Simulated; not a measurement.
**Run report: YCl, single-point calculation**

The run: single-point calculation of YCl (R-3m, 4 atoms in the cell). Method and program: DFT PBE, scalar-relativistic, plane waves, PAW, no spin polarisation.

The structure derives from an entry of the Crystallography Open Database. It belongs to a series of runs on one base structure; here: a random strain and shift of atoms, as far as a chosen symmetry allows. Figures and captions count atoms from 1; the log counts them from 0 in places.

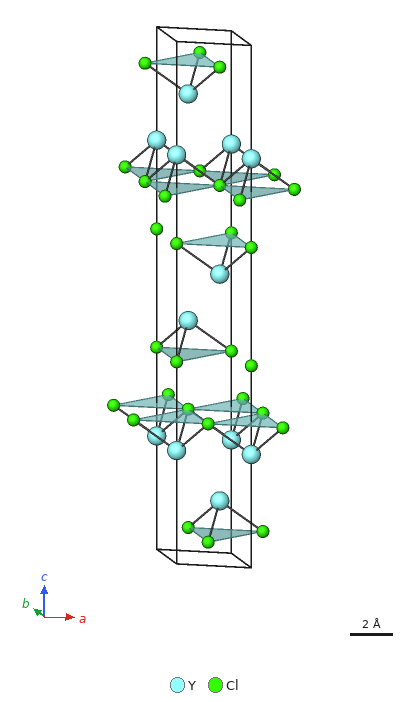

Fig. 1: The structure (polyhedral view of the cell 3 times as large as that of the calculation, set on its symmetry axes, seen slightly off an axis; polyhedra are completed across the faces of the cell).

## The input
```yaml
crystal:
  lattice:
    - [1.8645747736, 1.0765127475, 8.56789025]
    - [-1.8645747736, 1.0765127475, 8.56789025]
    - [0.0, -2.153025495, 8.56789025]
  atoms:
    - { symbol: "Y", position: [0.2169594246, 0.2169594246, 0.2169594246] }
    - { symbol: "Y", position: [0.7830405754, 0.7830405754, 0.7830405754] }
    - { symbol: Cl, position: [0.3867640661, 0.3867640661, 0.3867640661] }
    - { symbol: Cl, position: [0.6132359339, 0.6132359339, 0.6132359339] }
basis:
  ecutwfc: 420
kpoints:
  mp_grid: { grid: [15, 15, 15] }
hamiltonian:
  xc: pbe
scf:
  occupations: { method: gaussian, width: 0.1 }
output:
  forces: true
  stress: true
  eigenvalues: true
```

Machine: 1 thread of Arm Neoverse N1, 90 GiB of memory available, shared host.

Launched with:
```bash
dft run input.yaml --threads 1 --pin off --max-ram 1331MiB --backend cpu --events-out ev --progress --plain --runs-dir out
```

## What the program printed
```
basis.fft_grid_basis auto: the FFT boxes are laid along the combinations [[1, 0, -1], [0, 1, -1], [0, 0, 1]] of the cell's own vectors, 3.729, 3.729 and 8.834 Å long. The dense box has 25×25×60 points. Along the cell's own vectors, as sized, it would have 60×60×60, 5.76 times as many. Of the 12 symmetry operations that the crystal satisfies within crystal.symmetry.tolerance (time reversal apart; of a slab, those that keep its plane) the dense box along the cell's own vectors carries 12, and the one as laid loses 8 of those. basis.fft_grid_basis: typed keeps the cell's own vectors: state it where this run's energies or levels are differenced outside the engine with another run's, or held beside a run that keeps those vectors.
Engine: dft, aarch64-unknown-linux-gnu
Pseudopotentials: kind: paw
Pseudopotential: Y, paw, valence charge 11, recommended cutoff 420 eV (normal), Y.paw
Pseudopotential: Cl, paw, valence charge 7, recommended cutoff 420 eV (normal), Cl.paw
Functional definition: PBE
  parameter kappa = 0.804
  parameter beta = 0.06672455060314922
  exchange = pbe_x(kappa = kappa, mu = beta*pi^2/3)
  correlation = pbe_c(beta = beta)
Crystal: 4 atoms, lattice volume = 103.187 Å³
Basis set: ecut = 420 eV, 2009 PW (Γ), FFT grids on a1−a3, a2−a3, a3, exchange–correlation on 50×50×120 points (8 copies of the dense FFT grid, shifted against one another)
Bands: 22, of which v1, the nominal top of the filled ones, is band 18 counted from 1 (17 counted from 0)
Symmetry: 12 space group operations
Space group: R-3m (ITA 166), of the structure as read, at distance tolerance 4.7e-5 Å
k-points: 344 of 3375
Non-local potential: Y, projectors of the file, l = 0: 3, l = 1: 2, l = 2: 2, l = 3: 1
Non-local potential: Cl, projectors of the file, l = 0: 2, l = 1: 2, l = 2: 2
PAW form: soft (Blöchl's): semilocal exchange-correlation on the pseudo side does not see the compensation charge
PAW one-centre angular grid: Y, 590 points (default); XC on 64 Gauss nodes
PAW one-centre angular grid: Cl, 110 points (default); XC on 64 Gauss nodes
Initial density: superposition of atomic densities (neutral atoms: chi_scale 0, normalization atom), corrected by the library's trained network
Initial wavefunctions: pseudopotential atomic-orbital guess
Functional: x = pbe(κ = 0.804, μ = 0.2195149727645171), c = pbe(β = 0.06672455060314922)
SCF iter   1: F=—  HF=-9861.922020 eV  |F-HF|=—  |Δ(HF+E_count)|=         —  Δρ=2.31e-3  dr2=5.40e-3  ethr=1.77e-3  ⟨swp⟩=6.0  Hψ=32992  notcnv=0
preconditioner: auto → LDOS  [metal: Δε(μ)=0.000 eV  Ē_g=5.958 eV  σ=0.100 eV  W_gap=0.00  n_scr=24 (ndim 8)  ℏωp=14.6 eV  f_vac=0.024  D(μ)=10.58/eV (n_scr^D=142)  β→1.0]
SCF iter   2: F=—  HF=-9861.924029 eV  |F-HF|=—  |Δ(HF+E_count)|=   2.01e-3  Δρ=6.84e-4  dr2=5.18e-4  ethr=1.50e-5  ⟨swp⟩=2.2  Hψ=15891  notcnv=0
SCF iter   3: F=—  HF=-9861.924117 eV  |F-HF|=—  |Δ(HF+E_count)|=   8.78e-5  Δρ=3.79e-4  dr2=3.71e-4  ethr=1.44e-6  ⟨swp⟩=2.0  Hψ=13377  notcnv=0
SCF iter   4: F=—  HF=-9861.924048 eV  |F-HF|=—  |Δ(HF+E_count)|=   6.88e-5  Δρ=1.28e-4  dr2=6.45e-5  ethr=1.03e-6  ⟨swp⟩=2.0  Hψ=12943  notcnv=0
SCF iter   5: F=—  HF=-9861.924032 eV  |F-HF|=—  |Δ(HF+E_count)|=   1.64e-5  Δρ=6.00e-5  dr2=1.11e-5  ethr=1.79e-7  ⟨swp⟩=2.2  Hψ=9881  notcnv=0
SCF iter   6: F=—  HF=-9861.924031 eV  |F-HF|=—  |Δ(HF+E_count)|=   7.32e-7  Δρ=2.38e-5  dr2=9.93e-7  ethr=3.08e-8  ⟨swp⟩=2.9  Hψ=12609  notcnv=0
SCF iter   7: F=-9861.924031 eV  HF=-9861.924031 eV  |F-HF|=1.52e-8  |Δ(HF+E_count)|=   1.23e-7  Δρ=9.05e-6  dr2=8.18e-8  ethr=2.78e-10  ⟨swp⟩=3.8  Hψ=34571  notcnv=0
SCF 1 converged in 7 iterations: F = -9861.924031 eV  dr2 = 8.18e-8
  greatest PAW one-centre occupation: 0.993 electrons in one spin orbital (limit 2), on the Y atom at site 1 (counted from 0), in its partial waves of l = 0
SCF converged after 7 iterations
Free energy (F): -9861.924031 eV
Harris-Foulkes:  -9861.924031 eV  (|F-HF|=1.52e-8)
Internal energy: -9861.870732 eV  (E = F + TS)
E sigma→0 (E₀):  -9861.897382 eV
Entropy (-TS):   -0.053299 eV (-13.325 meV/atom)
Fermi energy:    8.486413 eV
--- Per-component energies (eV) ---
  E_band       = -265.858287
  E_kinetic    = 938.752882
  E_local      = -1795.917954  (includes V_loc(G=0)·N_el)
  E_nonlocal   = 156.773845
  E_hartree    = 590.248951
  E_xc         = -563.443910
  E_vxc        = -645.589905  (∫ρ·V_xc dr)
  E_paw        = -6969.493058  (= ΣΔE_a)
  E_vpaw       = -100.372303  (= ΣTr[D̂ρ^β])
  E_aug_tail   = 0.000186  (compensation charges beyond the density's cutoff)
  E_ewald      = -2218.791674
  E_smearing   = -0.053299  (= −TS)
  E_closure    = -0.000000  (closes the sum)
  Σ components = -9861.924031   (vs F -9861.924031, Δ=0.00e0)
--- Forces (eV/Å), atoms counted from 1 ---
  atom   1  Y     -0.00000000    -0.00000000     0.35744534
  atom   2  Y     -0.00000000     0.00000000    -0.35744534
  atom   3  Cl     0.00000000     0.00000000    -0.49687552
  atom   4  Cl     0.00000000    -0.00000000     0.49687552
  max |Σ_I F_I| component: 4.63e-18 eV/Å
--- Stress (GPa, compression-positive) ---
        3.916223       0.000000      -0.000000
        0.000000       3.916223       0.000000
        0.000000       0.000000       9.472711
  P = ⅓ Tr σ = 5.7684 GPa (57.684 kbar)
--- Band table (eV; the first three rows and the last of 344) ---
  k-point 0: bands = ["-34.1008", "-34.0328", "-14.4134", "-14.0066", "-14.0040", "-14.0040", "-13.9147", "-13.9147", "-8.3921", "-8.0457", "2.2603", "3.5940", "3.9088", "3.9088", "4.1083", "4.1083", "6.6120", "8.6612", "10.2144", "10.2144", "10.8501", "10.8501"]
  k-point 1: bands = ["-34.0989", "-34.0322", "-14.4051", "-14.0624", "-14.0089", "-13.9645", "-13.9324", "-13.9168", "-8.3765", "-8.0399", "2.3017", "3.6018", "3.8465", "3.8934", "3.9980", "4.1032", "6.7059", "8.6100", "10.0440", "10.2224", "10.9079", "10.9363"]
  k-point 2: bands = ["-34.0934", "-34.0305", "-14.3818", "-14.1320", "-14.0226", "-13.9893", "-13.9328", "-13.9227", "-8.3327", "-8.0239", "2.4135", "3.5362", "3.7423", "3.7563", "3.8521", "4.0850", "6.9204", "8.4950", "9.6691", "10.2665", "10.9135", "11.0765"]
  k-point 343: bands = ["-34.0989", "-34.0322", "-14.4015", "-14.0649", "-14.0089", "-13.9666", "-13.9324", "-13.9168", "-8.3423", "-8.0748", "2.4613", "3.2830", "3.8834", "3.9344", "3.9981", "4.0593", "7.1243", "8.4128", "9.9839", "10.1615", "10.6895", "10.8673"]
```

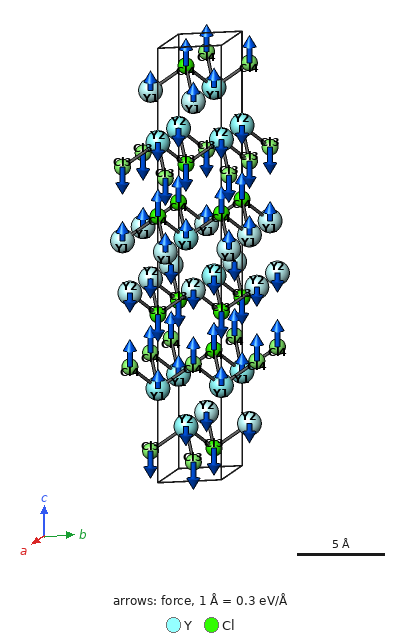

Fig. 2: Forces on the atoms as blue arrows (ball-and-stick view of the cell 3 times as large as that of the calculation, set on its symmetry axes, seen slightly off an axis; neighbours outside the cell are drawn fainter; atoms are numbered from 1 in the order of the input). The largest act on Cl3, Cl4 (0.50 eV/Å); Y1, Y2 (0.36 eV/Å). The geometry is not a stationary point of this energy.

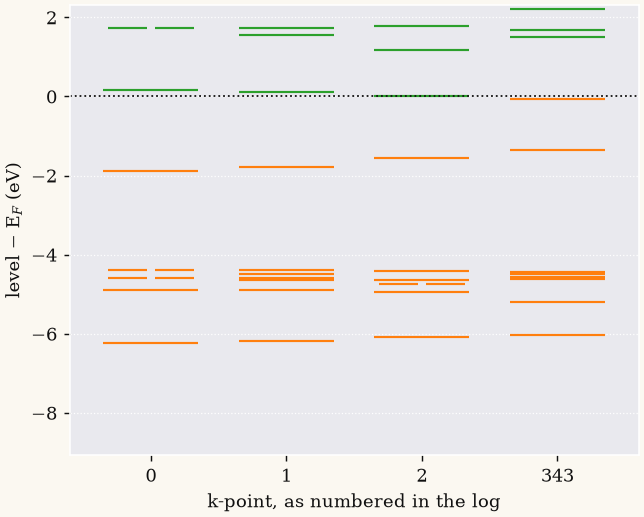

Fig. 3: Kohn–Sham levels near the Fermi level (dotted) at the few k-points that the log prints; levels within 0.02 eV of each other stand side by side. The system is metallic on the full mesh.

## Key numbers

```csv
quantity,value
outcome,converged
space group (tolerance 0.01 Å),R-3m (166)
electrons treated,36
free energy,−9861.9240 eV
Fermi energy,8.486 eV
gap on the k-point mesh,none (metallic)
pressure,5.77 GPa
largest force (length of the vector),0.497 eV/Å
wall time,75 s
peak memory,0.77 GiB
```
